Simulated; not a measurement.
# Collinear magnetic orders of FeAg2SnS4 (Hocartite), part 2 of 2

Wanted: the moments of FeAg2SnS4 (Hocartite) and the energy of each order that was tried.

Plane-wave spin-polarised DFT; first run at PBEsol; each input names its own settings.

So far, largest site moment (μB): step 2 (start 1: ferro +) 3.27.

In doubt: couplings from runs with rigid moments are approximate, which bears on exchange couplings and what follows from them.

### 3. Order 2, typed as antiferro q=(0,0,1/2) +− (continued)

Level of this step: PBEsol; plane-wave spin-polarised DFT, collinear, default PAW files, self-consistent single point.

Site moment by atom:

```tsv
atom	site moment (μB)
Fe1	3.27
Fe2	-3.27
Ag3	0.00
Ag4	0.00
Ag5	0.00
Ag6	0.00
Sn7	0.00
Sn8	0.00
S9	0.07
S10	-0.07
S11	0.05
S12	-0.05
S13	-0.07
S14	0.07
S15	0.05
S16	-0.05
```

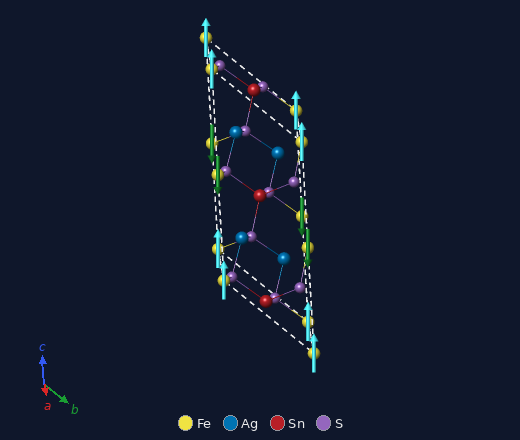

Site moment as arrows, the longest 3.27 μB. Up and down stand for the sign. Arrows give size and sign along the axis of quantisation, drawn up and down the page. The two directions have two colours. Bonds to atoms that aren't drawn are left out. Some periodic images of atoms are drawn too.

The run ends antiferromagnetic, with moments up to 3.27 μB, 1.02 meV an atom below the first run in free energy.

### 4. Start 3: antiferro q=(0,1/2,0) +−

A self-consistent run from these starting moments shows which magnetic state they lead to.

This order needs a doubled cell of 16 atoms.

This run holds the same structure in another cell (b 6.819 → 13.639 Å, c 13.639 → 6.819 Å).

input.yaml

```yaml
crystal:
  lattice:
    - [-2.87, 2.87, 5.48]
    - [5.74, -5.74, 10.96]
    - [2.87, 2.87, -5.48]
  atoms:
    - { symbol: Fe, position: [0.0, 0.0, 0.0], spin: 4.0 }
    - { symbol: Fe, position: [0.0, 0.5, 0.0], spin: -4.0 }
    - { symbol: Ag, position: [0.25, 0.375, 0.5] }
    - { symbol: Ag, position: [0.25, 0.875, 0.5] }
    - { symbol: Ag, position: [0.75, 0.125, 0.5] }
    - { symbol: Ag, position: [0.75, 0.625, 0.5] }
    - { symbol: Sn, position: [0.5, 0.25, 0.0] }
    - { symbol: Sn, position: [0.5, 0.75, 0.0] }
    - { symbol: S, position: [0.377, 0.1885, 0.49] }
    - { symbol: S, position: [0.377, 0.6885, 0.49] }
    - { symbol: S, position: [0.623, 0.0565, 0.0] }
    - { symbol: S, position: [0.623, 0.5565, 0.0] }
    - { symbol: S, position: [0.887, 0.4435, 0.51] }
    - { symbol: S, position: [0.887, 0.9435, 0.51] }
    - { symbol: S, position: [0.113, 0.3115, 0.0] }
    - { symbol: S, position: [0.113, 0.8115, 0.0] }
magnetization:
  spin_polarized: true
kpoints:
  mp_grid: { grid: [8, 4, 8] }
hamiltonian:
  xc: pbesol
scf:
  occupations: { method: fermi_dirac, width: 0.1 }
checkpoint:
  write: ground.run
  compress: false
  write_wavefunctions: false
  write_every: 100000
```

On the command line:

```sh
> dft run input.yaml --threads 4 --pin off --max-ram 8192MiB --backend cpu --events-out ev --progress --plain --runs-dir out
```

Numbers of over 12 decimals in the logs are rounded to 6 here.

What it wrote:

```text
[...]
Crystal: 16 atoms, lattice volume = 361.106 Å³
Basis set: ecut = 420 eV, 7133 PW (Γ)
Bands: 116, of which v1, the nominal top of the filled ones, is band 92 counted from 1 (91 counted from 0)
Symmetry: 2 space group operations
[...]
k-points: 78 of 256 (time reversal used)
[...]
Starting moments: Σ|m| = 8 μB on 2 of 16 sites
[...]
Free energy (F): -57967.848184 eV
[...]
Internal energy: -57967.673153 eV  (E = F + TS)
E sigma→0 (E₀):  -57967.760668 eV
Entropy (-TS):   -0.175031 eV (-10.939 meV/atom)
Fermi energy:    8.195016 eV
[...]
[key lines of the parts left out:]
SCF converged after 14 iterations
Magnetization: 0.0000 μB (92.0000 up, 92.0000 down)
```

Elapsed: 2.4 min, on 4 threads of Arm Neoverse V2, shared host; peak memory 3.6 GiB; 9.6 min of CPU time.

Site moment by atom:

```tsv
atom	site moment (μB)
Fe1	3.26
Fe2	-3.26
Ag3	-0.02
Ag4	0.02
Ag5	0.02
Ag6	-0.02
Sn7	0.00
Sn8	0.00
S9	0.05
S10	-0.05
S11	0.05
S12	-0.05
S13	-0.05
S14	0.05
S15	-0.05
S16	0.05
```

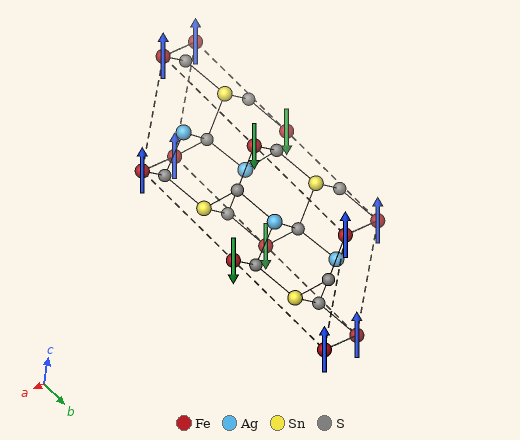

Site moment as arrows, the longest 3.26 μB. Up and down stand for the sign. Arrows give size and sign along the axis of quantisation, drawn up and down the page. The two directions have two colours. Bonds to atoms that aren't drawn are left out. Some periodic images of atoms are drawn too.

The run ends antiferromagnetic, with moments up to 3.26 μB, 0.845 meV an atom below the first run in free energy.

### 5. Energies of the orders

Lowest of the starts tried; no proof of the ground state. Ranking, by row:

```tsv
typed order	final state	order kept	energy over the lowest (meV an atom)	energy (meV a magnetic atom)	largest moment (μB)	net moment (μB a cell)	atoms
antiferro q=(0,0,1/2) +-	antiferromagnetic	yes	0	0	3.268	0	16
antiferro q=(0,1/2,0) +-	antiferromagnetic	yes	0.179	1.434	3.258	0	16
ferro +	ferromagnetic	yes	1.024	8.196	3.273	3.973	8
```

### 6. Against a Heisenberg model

Couplings from a run on the lowest state (rigid moments), the nearest shells, then any above a tenth of the largest J:

```tsv
pair	distance (Å)	mean J (meV)	range within the shell (meV)
Fe–Fe	5.74	-0.657	0
Fe–Fe	6.82	-0.631	0.048
Fe–Fe	8.12	-0.0792	0.072
Fe–Fe	10.60	-0.0660	0.0080
```

With E = −Σ J e·e over ordered pairs, summed pair by pair out to 10.96 Å, the orders cost (meV a magnetic atom):

```tsv
typed order	self-consistent	from the couplings
antiferro q=(0,0,1/2) +-	0.0	0.0
antiferro q=(0,1/2,0) +-	1.4	2.3
ferro +	8.2	11.5
```

### 7. What came out

| Item | Value |
| --- | --- |
| lowest state found | antiferromagnetic (typed antiferro q=(0,0,1/2) +−) |
| largest site moment in that state | 3.27 μB |
| net moment a cell in that state | 0 μB |
| next state | antiferromagnetic, 1.43 meV a magnetic atom higher |

Of the runs that finished, the antiferromagnetic state from the start «antiferro q=(0,0,1/2) +−» lies lowest, with moments up to 3.27 μB, 1.4 meV a magnetic atom below the next, another antiferromagnetic state. The two lowest states lie so close that the mesh, the functional or spin–orbit coupling could swap them. The moments on Fe change by no more than 1 % between the orders, so they keep their size. A coupling run on the lowest state with moments reads a negative rotation (-2.2 meV a cell at q = (0.20, 0.20, -0.40) of its cell, a point of a coarse mesh), so another order, collinear or not, may lie lower; for orders in the ranking the self-consistent energies outweigh this reading. The couplings rank the orders as the self-consistent runs do; the largest miss is 3.29 meV, on an order at 8.20 meV. These are free energies at a smearing of 0.1 eV; extrapolated to zero width the step to the next state is 2.95 meV a magnetic atom.

**Limits.** Only free energies at a smearing of 0.1 eV are compared; with states at the Fermi level the differences shift at zero width. Only 3 distinct collinear end states were compared; further patterns, canted and longer-period orders are not in the ranking. The cell is a database entry; whether it is the phase that this substance takes at low temperature was not checked, so the results belong to this structure alone.

[Logs and program files are shortened in this print: banners, set-up blocks, solver, clock and traceback lines can be left out without a mark of their own.]

[Logs are printed without paths, hosts, clocks, repeated set-up lines and the standing remarks that a program may print on its own settings, such as how far it seeks lower states.]

[Hosts, paths, dates, database ids (printed as entryN), source tags and the programs' standing remarks are cut or masked in the printed files.]

[Where a cell is said to come from a database of computed structures, the database is the Materials Project.]
